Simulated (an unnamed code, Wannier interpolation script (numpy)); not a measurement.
**Pt: Hall response at cheaper and tighter settings**

Aim: repeat the whole chain for Pt with tighter settings, and see what each step buys.

Calculated with the unnamed code; PBE, plane waves, spinors with spin–orbit coupling; Wannier interpolation.

**1. Starting point**

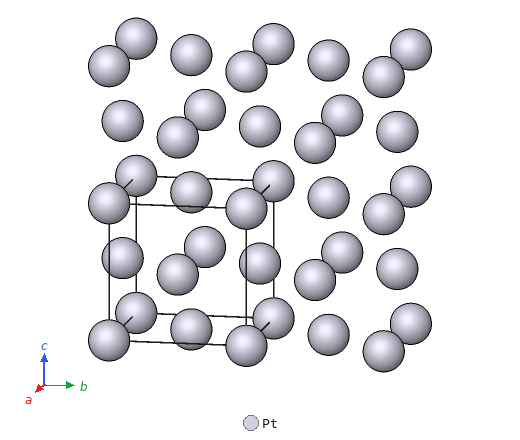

Start, viewed slightly off an axis; platinum light grey. 1×2×2 cells are drawn. This picture shows the conventional cell, with its axes. Some periodic images of atoms are drawn too.

As a file:

```cif
data_structure
_symmetry_space_group_name_H-M 'P 1'
_symmetry_Int_Tables_number 1
_cell_length_a 2.7731
_cell_length_b 2.7731
_cell_length_c 2.7731
_cell_angle_alpha 60.000
_cell_angle_beta 60.000
_cell_angle_gamma 60.000
_cell_volume 15.08
loop_
_atom_site_label
_atom_site_type_symbol
_atom_site_fract_x
_atom_site_fract_y
_atom_site_fract_z
_atom_site_occupancy
Pt1 Pt 0.00000 0.00000 0.00000 1
```

The cell is taken from the Crystallography Open Database. 

**2. Self-consistent run, the unnamed code**

Without spin–orbit coupling the spin Hall conductivity of a non-magnetic crystal vanishes, so the run uses two-component states. It also sets the energy scale for the windows of the Wannier step. A path through the zone is solved too, as a test for the model.

File input.yaml:

```yaml
crystal:
  lattice:
    - [0.0, 1.9609, 1.9609]
    - [1.9609, 0.0, 1.9609]
    - [1.9609, 1.9609, 0.0]
  atoms:
    - { symbol: Pt, position: [0.0, 0.0, 0.0] }
kpoints:
  mp_grid: { grid: [7, 7, 7] }
  band_path:
    path:
      - [0.0, 0.0, 0.0]
      - [0.5, 0.0, 0.5]
      - [0.625, 0.25, 0.625]
      - [0.375, 0.375, 0.75]
      - [0.0, 0.0, 0.0]
      - [0.5, 0.5, 0.5]
    npoints: 15
scf:
  occupations: { method: fermi_dirac, width: 0.05 }
  n_extra_bands: 10
  max_iter: 120
hamiltonian:
  xc: pbe
magnetization:
  noncollinear: true
  spin_orbit: true
output:
  write_bands: true
  eigenvalues: true
checkpoint:
  write: ck
```

Command:

```
$ dft run input.yaml --threads 2 --pin off --max-ram 5120MiB --backend cpu --events-out ev --progress --plain --runs-dir out
```

Numbers of over 12 decimals in the logs are rounded to 6 here.

The log of the run:

```text
scf.n_extra_bands = 10 over 18 filled bands (N_el = 18.0): the run solves 28 bands
Engine: dft, aarch64-unknown-linux-gnu
Pseudopotentials: kind: paw_fr
Pseudopotential: Pt, paw_fr, valence charge 18, recommended cutoff 420 eV (normal), Pt.paw#standard-fr
Functional definition: PBE
  parameter kappa = 0.804
  parameter beta = 0.066725
  exchange = pbe_x(kappa = kappa, mu = beta*pi^2/3)
[...]
k-point 0: bands = [... 14 lower, 20.1747, 20.1747, 22.0043, 22.0043, 22.0043, 22.0043, 38.0378, 38.0378, ... 6 higher]
  k-point 1: bands = [... 14 lower, 20.3685, 20.3685, 21.7556, 21.7556, 22.0306, 22.0306, 39.1421, 39.1421, ... 6 higher]
  k-point 2: bands = [... 14 lower, 20.4857, 20.4857, 22.0711, 22.0711, 22.6663, 22.6663, 35.3922, 35.3922, ... 6 higher]
  k-point 19: bands = [... 14 lower, 21.6682, 21.6682, 23.6437, 23.6437, 29.2479, 29.2479, 31.2086, 31.2086, ... 6 higher]
[key lines of the parts left out:]
SCF converged after 6 iterations
Magnetization: |M| = 0.0000 μB,  M = (+0.0000, +0.0000, +0.0000) μB
Free energy (F): -12557.625020 eV
Fermi energy:    23.574631 eV
```

The job ended after 2.6 s (2 threads of Arm Neoverse V2, shared host; peak memory 0.28 GiB).

Numbers from this step:

- Fermi energy: 23.57 eV

The run, held to time reversal, converged; its Fermi energy lies at 23.57 eV on this program's zero.

**3. The Wannier set**

Hall sums need up to millions of k-points, far too many to solve directly. Wannier functions carry the Hamiltonian from a coarse mesh to any point. States in the frozen window are kept exactly on the mesh, and the wide outer window gives the s and p orbitals states to project on.

Trial orbitals: Pt 6s, Pt 6p and Pt 5d (18 spinor functions). The windows are counted from the Fermi energy of the run before: outer to 40.8 eV above it, frozen to 2.0 eV.

input.yaml, the sections that differ from step 2:

```yaml
kpoints:
  mp_grid: { grid: [7, 7, 7] }
checkpoint:
  read: ck
output:
  wannier:
    kmesh: [5, 5, 5]
    projections:
      - { species: Pt, l: s, shell: 6 }
      - { species: Pt, l: p, shell: 6 }
      - { species: Pt, l: d, shell: 5 }
    seedname: w
    disentanglement: { window: [13.05, 64.33], frozen_window: [13.05, 25.57] }
# crystal, scf, hamiltonian, magnetization: as in step 2
```

The log of the run:

```text
Pt: the file doesn't list 6p, so it is added from the neutral free atom; the dataset's partial waves leave at most 1.5e-2 of an orbital's norm unspanned inside its sphere
[...]
Crystal: 1 atoms, lattice volume = 15.080 Å³
Basis set: ecut = 420 eV, 283 PW (Γ)
Bands: 28, of which v1, the nominal top of the filled ones, is band 18 counted from 1 (17 counted from 0)
[...]
k-point 0: bands = [... 14 lower, 20.1747, 20.1747, 22.0043, 22.0043, 22.0043, 22.0043, 38.0378, 38.0378, ... 6 higher]
  k-point 1: bands = [... 14 lower, 20.3686, 20.3686, 21.7556, 21.7556, 22.0306, 22.0306, 39.1421, 39.1421, ... 6 higher]
  k-point 2: bands = [... 14 lower, 20.4857, 20.4857, 22.0711, 22.0711, 22.6663, 22.6663, 35.3922, 35.3922, ... 6 higher]
  k-point 19: bands = [... 14 lower, 21.6682, 21.6682, 23.6437, 23.6437, 29.2479, 29.2479, 31.2086, 31.2086, ... 6 higher]
[key lines of the parts left out:]
SCF converged after 2 iterations
Magnetization: |M| = 0.0000 μB,  M = (+0.0000, +0.0000, +0.0000) μB
Free energy (F): -12557.625020 eV
Fermi energy:    23.574641 eV
```

Run time: 5.1 s. Hardware: 2 threads; peak memory 0.43 GiB; 9.1 s of CPU time.

The run wrote the overlaps, projections and energies for the next step.

**4. Interpolation on dense meshes**

The spin Berry curvature peaks sharply where spin–orbit coupling splits states near the Fermi energy, so the sum is repeated on finer meshes, and a temperature smooths the occupation step.

A script picks the subspace from the projections, lowers the spread by a short descent, and takes spin and orbital operators from the orthonormalised projections. Pairs of states closer than 0.02 eV are damped in the spin and orbital sums (the key broadening serves the optics alone). Meshes are rounded to multiples of the Wannier mesh, and the results are averaged over the point group, which imposes its zeros and equalities. The tops of the windows are set anew from the energies on the Wannier mesh. The key l_leaves_out drops the listed p shells from the orbital operator. 

File berry.in:

```
seed = w
model = projections
fermi_energy = 23.57463
temperature = 100
threads = 2
electrons = 10
meshes = 35 35 35  75 75 75  110 110 110
reduce_mesh = true
outer_window = 13.05 63.50
frozen_window = 13.05 25.57
subspace_iterations = 15
spread_steps = 150
start = atomic
l_leaves_out = 2  # p shells of the metals
broadening = 0.1
bands_file = bands.tsv
path = 0 0 0  0.5 0 0.5  0.625 0.25 0.625  0.375 0.375 0.75  0 0 0  0.5 0.5 0.5
check_window = 1.5
```

Command:

```
$ python berry.py berry.in
```

The log of the run:

```text
Wannier interpolation of Berry-phase quantities

 bands 44, functions 18, k-points 125 (5 5 5), neighbours 8
 states in the outer window: 32 to 34; frozen: 10 to 12
 subspace: Omega_I = 13.9233 A^2 after 15 iterations; least singular value of the projections 7.34e-02; spread descent 14 steps; share on the trial orbitals 0.9891
 total spread 22.7549 A^2
   n      centre (A)                     spread (A^2)
   1    0.0000    0.0000    0.0000     1.5739
   2    0.0000    0.0000    0.0000     1.5739
   3    0.0000    0.0000    0.0000     1.9535
   4    0.0000    0.0000    0.0000     1.9535
   5    0.0000    0.0000    0.0000     1.9536
   6    0.0000    0.0000    0.0000     1.9536
[...]
sums are averaged over 96 operations of the point group (48 with time reversal)
 Fermi level of the model for 10 electrons at 100 K: 23.5106 eV (-64 meV from the typed one)

 bands on the path within 1.5 eV of the Fermi level: miss against the run's own, r.m.s. 34.2 meV, largest 398 meV (476 levels)
 model ready after 4 s

 anomalous Hall conductivity at the Fermi level (S/cm)
   mesh            T = 0: yz          zx          xy    |  T: yz          zx          xy       seconds   points summed
   35   35   35          0.0         0.0         0.0  |         0.0         0.0         0.0      10.7     42875
   75   75   75          0.0         0.0         0.0  |         0.0         0.0         0.0       3.9     15000
  110  110  110          0.0         0.0         0.0  |         0.0         0.0         0.0      10.1     41000
 mesh 35 35 35: spin Hall z:xy x:yz y:zx    2241.7    2241.7    2241.7; orbital    1499.7    1499.7    1499.7; Nernst   0.000   0.000   0.000
 mesh 75 75 75: spin Hall z:xy x:yz y:zx    2246.4    2246.4    2246.4; orbital    1508.9    1508.9    1508.9; Nernst   0.000   0.000   0.000
 mesh 110 110 110: spin Hall z:xy x:yz y:zx    2244.5    2244.5    2244.5; orbital    1504.0    1504.0    1504.0; Nernst   0.000   0.000   0.000
 largest part removed by the averaging on the shifted mesh 35 35 35 (noise of model and mesh): ahc 0, shc 2, ohc 6

 at the Fermi level, T = 100 K: states below 10.002, density of states 1.749 /eV a cell
[...]
plasma energies xx yy zz (eV):    7.155    7.155    7.155
[...]
spin Hall conductivity ((hbar/e) S/cm); rows current, columns field
   x         0.0        0.0        0.0
             0.0        0.0     2244.5
             0.0    -2244.5        0.0
   y         0.0        0.0    -2244.5
             0.0        0.0        0.0
          2244.5        0.0        0.0
   z         0.0     2244.5        0.0
         -2244.5        0.0        0.0
             0.0        0.0        0.0
 orbital (atom-centred) Hall conductivity ((hbar/e) S/cm); rows current, columns field
   x         0.0        0.0        0.0
             0.0        0.0     1504.0
             0.0    -1504.0        0.0
   y         0.0        0.0    -1504.0
             0.0        0.0        0.0
          1504.0        0.0        0.0
   z         0.0     1504.0        0.0
         -1504.0        0.0        0.0
             0.0        0.0        0.0
[...]
done after 29 s
```

Elapsed: 29 s, on 2 threads; peak memory 0.2 GiB; 55 s of CPU time.

Counting electrons on the dense mesh moves the Fermi energy by -64 meV from the typed one; the mesh and smearing of the self-consistent run and the miss of the model all enter. All sums of the script use the moved value.

The model follows the run's bands within 1.5 eV of the Fermi energy to 34 meV r.m.s. and 398 meV at worst, inside the 50 and 400 meV that were set as limits.

On the meshes from coarse to fine the spin Hall component z:xy at 100 K reads 2242, 2246 and 2244 (hbar/e) S/cm. The last step changes it by under 1 %, so at the Fermi energy the sum has settled for this model.

T = 100 K, mesh [110, 110, 110]. The spin Hall conductivity, z:xy = x:yz = y:zx by shift of the Fermi energy, zero at the neutral filling:

```tsv
shift of the Fermi energy (eV)	spin Hall conductivity, z:xy = x:yz = y:zx ((hbar/e) S/cm)
-1.4	-275
-1.2	-42.5
-1.0	200
-0.8	436
-0.6	695
-0.4	994
-0.2	1644
0.0	2245
0.2	2145
0.4	1825
0.6	1471
0.8	1042
1.0	873
1.2	731
1.4	628
```

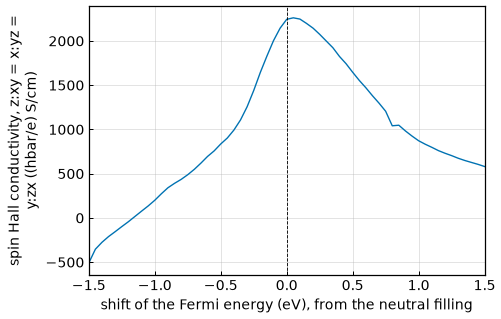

Spin Hall conductivity, z:xy = x:yz = y:zx against shift of the Fermi energy.

**5. SCF on spinors, the unnamed code**

The chain is run anew with the self-consistent mesh, the Wannier mesh and the top of the frozen window raised together, so their effects aren't told apart.

input.yaml, the sections that differ from step 3:

```yaml
kpoints:
  mp_grid: { grid: [9, 9, 9] }
  band_path:
    path:
      - [0.0, 0.0, 0.0]
      - [0.5, 0.0, 0.5]
      - [0.625, 0.25, 0.625]
      - [0.375, 0.375, 0.75]
      - [0.0, 0.0, 0.0]
      - [0.5, 0.5, 0.5]
    npoints: 15
output:
  write_bands: true
  eigenvalues: true
checkpoint:
  write: ck
# crystal, scf, hamiltonian, magnetization: as in step 3
```

Command:

```
$ dft run input.yaml --threads 2 --pin off --max-ram 5120MiB --backend cpu --events-out ev --progress --plain --runs-dir out
```

The log of the run:

```text
[...]
Crystal: 1 atoms, lattice volume = 15.080 Å³
Basis set: ecut = 420 eV, 283 PW (Γ)
Bands: 28, of which v1, the nominal top of the filled ones, is band 18 counted from 1 (17 counted from 0)
Symmetry: 48 space group operations + 48 with time reversal
[...]
k-points: 35 of 729
Projection manifold: j_resolved (fully-relativistic pseudo-atomic orbitals)
[...]
k-point 0: bands = [... 14 lower, 20.1604, 20.1604, 21.9846, 21.9846, 21.9846, 21.9846, 38.0431, 38.0431, ... 6 higher]
  k-point 1: bands = [... 14 lower, 20.2656, 20.2656, 21.8155, 21.8155, 21.9832, 21.9832, 38.7638, 38.7638, ... 6 higher]
  k-point 2: bands = [... 14 lower, 20.5493, 20.5493, 21.7068, 21.7068, 22.2531, 22.2531, 37.5220, 37.5220, ... 6 higher]
  k-point 34: bands = [... 14 lower, 21.6762, 21.6762, 23.7539, 23.7539, 29.0808, 29.0808, 31.7558, 31.7558, ... 6 higher]
[key lines of the parts left out:]
SCF converged after 6 iterations
Magnetization: |M| = 0.0000 μB,  M = (+0.0000, +0.0000, +0.0000) μB
Free energy (F): -12557.656300 eV
Fermi energy:    23.474237 eV
```

The job ended after 2.5 s (2 threads; peak memory 0.3 GiB; 4.9 s of CPU time).

Read from the output:

| Property | Result |
| --- | --- |
| Fermi energy | 23.47 eV |

The run, held to time reversal, converged; its Fermi energy lies at 23.47 eV on this program's zero.

Against the run before, the free energy moves by -31 meV an atom.

**6. The Wannier set**

The Wannier step is made anew for this run.

Trial orbitals: Pt 6s, Pt 6p and Pt 5d (18 spinor functions). The windows are counted from the Fermi energy of the run before: outer to 40.8 eV above it, frozen to 3.0 eV.

input.yaml, the sections that differ from step 5:

```yaml
kpoints:
  mp_grid: { grid: [9, 9, 9] }
checkpoint:
  read: ck
output:
  wannier:
    kmesh: [6, 6, 6]
    projections:
      - { species: Pt, l: s, shell: 6 }
      - { species: Pt, l: p, shell: 6 }
      - { species: Pt, l: d, shell: 5 }
    seedname: w
    disentanglement: { window: [13.05, 64.23], frozen_window: [13.05, 26.47] }
# crystal, scf, hamiltonian, magnetization: as in step 5
```

The log of the run:

```text
[...]
Crystal: 1 atoms, lattice volume = 15.080 Å³
Basis set: ecut = 420 eV, 283 PW (Γ)
Bands: 28, of which v1, the nominal top of the filled ones, is band 18 counted from 1 (17 counted from 0)
Symmetry: 48 space group operations + 48 with time reversal
[...]
k-points: 35 of 729
Projection manifold: j_resolved (fully-relativistic pseudo-atomic orbitals)
[...]
k-point 0: bands = [... 14 lower, 20.1604, 20.1604, 21.9846, 21.9846, 21.9846, 21.9846, 38.0431, 38.0431, ... 6 higher]
  k-point 1: bands = [... 14 lower, 20.2656, 20.2656, 21.8155, 21.8155, 21.9832, 21.9832, 38.7638, 38.7638, ... 6 higher]
  k-point 2: bands = [... 14 lower, 20.5493, 20.5493, 21.7068, 21.7068, 22.2531, 22.2531, 37.5220, 37.5220, ... 6 higher]
  k-point 34: bands = [... 14 lower, 21.6762, 21.6762, 23.7539, 23.7539, 29.0808, 29.0808, 31.7558, 31.7558, ... 6 higher]
[key lines of the parts left out:]
SCF converged after 2 iterations
Magnetization: |M| = 0.0000 μB,  M = (+0.0000, +0.0000, +0.0000) μB
Free energy (F): -12557.656300 eV
Fermi energy:    23.474246 eV
```

The job ended after 8.3 s (2 threads; peak memory 0.56 GiB).

The run wrote the overlaps, projections and energies for the next step.

**7. Sums over the zone**

The script again builds its own model from the overlaps and sums it.

File berry.in:

```
seed = w
model = projections
fermi_energy = 23.47424
temperature = 100
threads = 2
electrons = 10
meshes = 36 36 36  72 72 72  108 108 108
reduce_mesh = true
outer_window = 13.05 62.47
frozen_window = 13.05 26.47
subspace_iterations = 15
spread_steps = 150
start = atomic
l_leaves_out = 2  # p shells of the metals
broadening = 0.05
bands_file = bands.tsv
path = 0 0 0  0.5 0 0.5  0.625 0.25 0.625  0.375 0.375 0.75  0 0 0  0.5 0.5 0.5
check_window = 1.5
```

Command:

```
$ python berry.py berry.in
```

The log of the run:

```text
Wannier interpolation of Berry-phase quantities

 bands 44, functions 18, k-points 216 (6 6 6), neighbours 8
 states in the outer window: 30 to 34; frozen: 10 to 12
 subspace: Omega_I = 14.6739 A^2 after 15 iterations; least singular value of the projections 7.36e-02; spread descent 16 steps; share on the trial orbitals 0.9906
 total spread 23.7861 A^2
   n      centre (A)                     spread (A^2)
   1    0.0000    0.0000    0.0000     1.6032
   2    0.0000    0.0000    0.0000     1.6032
   3    0.0000    0.0000    0.0000     2.1018
   4    0.0000    0.0000    0.0000     2.1018
   5    0.0000    0.0000    0.0000     2.1019
   6    0.0000    0.0000    0.0000     2.1019
[...]
sums are averaged over 96 operations of the point group (48 with time reversal)
 Fermi level of the model for 10 electrons at 100 K: 23.4980 eV (+24 meV from the typed one)

 bands on the path within 1.5 eV of the Fermi level: miss against the run's own, r.m.s. 12.7 meV, largest 84 meV (478 levels)
 model ready after 6 s

 anomalous Hall conductivity at the Fermi level (S/cm)
   mesh            T = 0: yz          zx          xy    |  T: yz          zx          xy       seconds   points summed
   36   36   36          0.0         0.0         0.0  |         0.0         0.0         0.0      13.4     46656
   72   72   72          0.0         0.0         0.0  |         0.0         0.0         0.0       4.3     15552
  108  108  108          0.0         0.0         0.0  |         0.0         0.0         0.0      11.2     42120
 mesh 36 36 36: spin Hall z:xy x:yz y:zx    2219.6    2219.6    2219.6; orbital    1479.6    1479.6    1479.6; Nernst   0.000   0.000   0.000
 mesh 72 72 72: spin Hall z:xy x:yz y:zx    2217.6    2217.6    2217.6; orbital    1476.0    1476.0    1476.0; Nernst   0.000   0.000   0.000
 mesh 108 108 108: spin Hall z:xy x:yz y:zx    2213.8    2213.8    2213.8; orbital    1472.4    1472.4    1472.4; Nernst   0.000   0.000   0.000
 largest part removed by the averaging on the shifted mesh 36 36 36 (noise of model and mesh): ahc 0, shc 4, ohc 6

 at the Fermi level, T = 100 K: states below 10.002, density of states 1.806 /eV a cell
[...]
plasma energies xx yy zz (eV):    7.846    7.846    7.846
[...]
spin Hall conductivity ((hbar/e) S/cm); rows current, columns field
   x         0.0        0.0        0.0
             0.0        0.0     2213.8
             0.0    -2213.8        0.0
   y         0.0        0.0    -2213.8
             0.0        0.0        0.0
          2213.8        0.0        0.0
   z         0.0     2213.8        0.0
         -2213.8        0.0        0.0
             0.0        0.0        0.0
 orbital (atom-centred) Hall conductivity ((hbar/e) S/cm); rows current, columns field
   x         0.0        0.0        0.0
             0.0        0.0     1472.4
             0.0    -1472.4        0.0
   y         0.0        0.0    -1472.4
             0.0        0.0        0.0
          1472.4        0.0        0.0
   z         0.0     1472.4        0.0
         -1472.4        0.0        0.0
             0.0        0.0        0.0
[...]
done after 35 s
```

Wall time 35 s (2 threads); peak memory 0.31 GiB; 64 s of CPU time.

Counting electrons on the dense mesh moves the Fermi energy by +24 meV from the typed one; the mesh and smearing of the self-consistent run and the miss of the model all enter. All sums of the script use the moved value.

The model follows the run's bands within 1.5 eV of the Fermi energy to 13 meV r.m.s. and 84 meV at worst, inside the 50 and 400 meV that were set as limits.

On the meshes from coarse to fine the spin Hall component z:xy at 100 K reads 2220, 2218 and 2214 (hbar/e) S/cm. The last step changes it by under 1 %, so at the Fermi energy the sum has settled for this model.

**8. Self-consistent run, the unnamed code**

The chain is run anew with the self-consistent mesh, the Wannier mesh and the top of the frozen window raised together, so their effects aren't told apart.

input.yaml, the sections that differ from step 6:

```yaml
kpoints:
  mp_grid: { grid: [12, 12, 12] }
  band_path:
    path:
      - [0.0, 0.0, 0.0]
      - [0.5, 0.0, 0.5]
      - [0.625, 0.25, 0.625]
      - [0.375, 0.375, 0.75]
      - [0.0, 0.0, 0.0]
      - [0.5, 0.5, 0.5]
    npoints: 15
output:
  write_bands: true
  eigenvalues: true
checkpoint:
  write: ck
# crystal, scf, hamiltonian, magnetization: as in step 6
```

Command:

```
$ dft run input.yaml --threads 2 --pin off --max-ram 5120MiB --backend cpu --events-out ev --progress --plain --runs-dir out
```

The log of the run:

```text
[...]
Crystal: 1 atoms, lattice volume = 15.080 Å³
Basis set: ecut = 420 eV, 283 PW (Γ)
Bands: 28, of which v1, the nominal top of the filled ones, is band 18 counted from 1 (17 counted from 0)
Symmetry: 48 space group operations + 48 with time reversal
[...]
k-points: 72 of 1728
Projection manifold: j_resolved (fully-relativistic pseudo-atomic orbitals)
[...]
k-point 0: bands = [... 14 lower, 20.1604, 20.1604, 21.9850, 21.9850, 21.9850, 21.9850, 38.0421, 38.0421, ... 6 higher]
  k-point 1: bands = [... 14 lower, 20.2111, 20.2111, 21.8832, 21.8832, 21.9772, 21.9772, 38.4658, 38.4658, ... 6 higher]
  k-point 2: bands = [... 14 lower, 20.4296, 20.4296, 21.6889, 21.6889, 22.0550, 22.0550, 39.2051, 39.2051, ... 6 higher]
  k-point 71: bands = [... 14 lower, 21.5319, 21.5319, 23.9865, 23.9865, 30.5586, 30.5586, 30.9282, 30.9282, ... 6 higher]
[key lines of the parts left out:]
SCF converged after 7 iterations
Magnetization: |M| = 0.0000 μB,  M = (+0.0000, +0.0000, +0.0000) μB
Free energy (F): -12557.646606 eV
Fermi energy:    23.497467 eV
```

Elapsed: 3.8 s, on 2 threads; peak memory 0.33 GiB.

Read from the output:

```
Fermi energy : 23.50 eV
```

The run, held to time reversal, converged; its Fermi energy lies at 23.50 eV on this program's zero.

Against the run before, the free energy moves by 9.7 meV an atom.

(Continued in part 2 of 2.)

[Logs and program files are shortened in this print: banners, set-up blocks, solver, clock and traceback lines can be left out without a mark of their own.]

[Logs are printed without paths, hosts, clocks, repeated set-up lines and the standing remarks that a program may print on its own settings, such as how far it seeks lower states.]

[Hosts, paths, dates, database ids (printed as entryN), source tags and the programs' standing remarks are cut or masked in the printed files.]

[Where a cell is said to come from a database of computed structures, the database is the Materials Project.]

[Lattice constants of own cells that a recipe calls measured were typed without a cited source.]
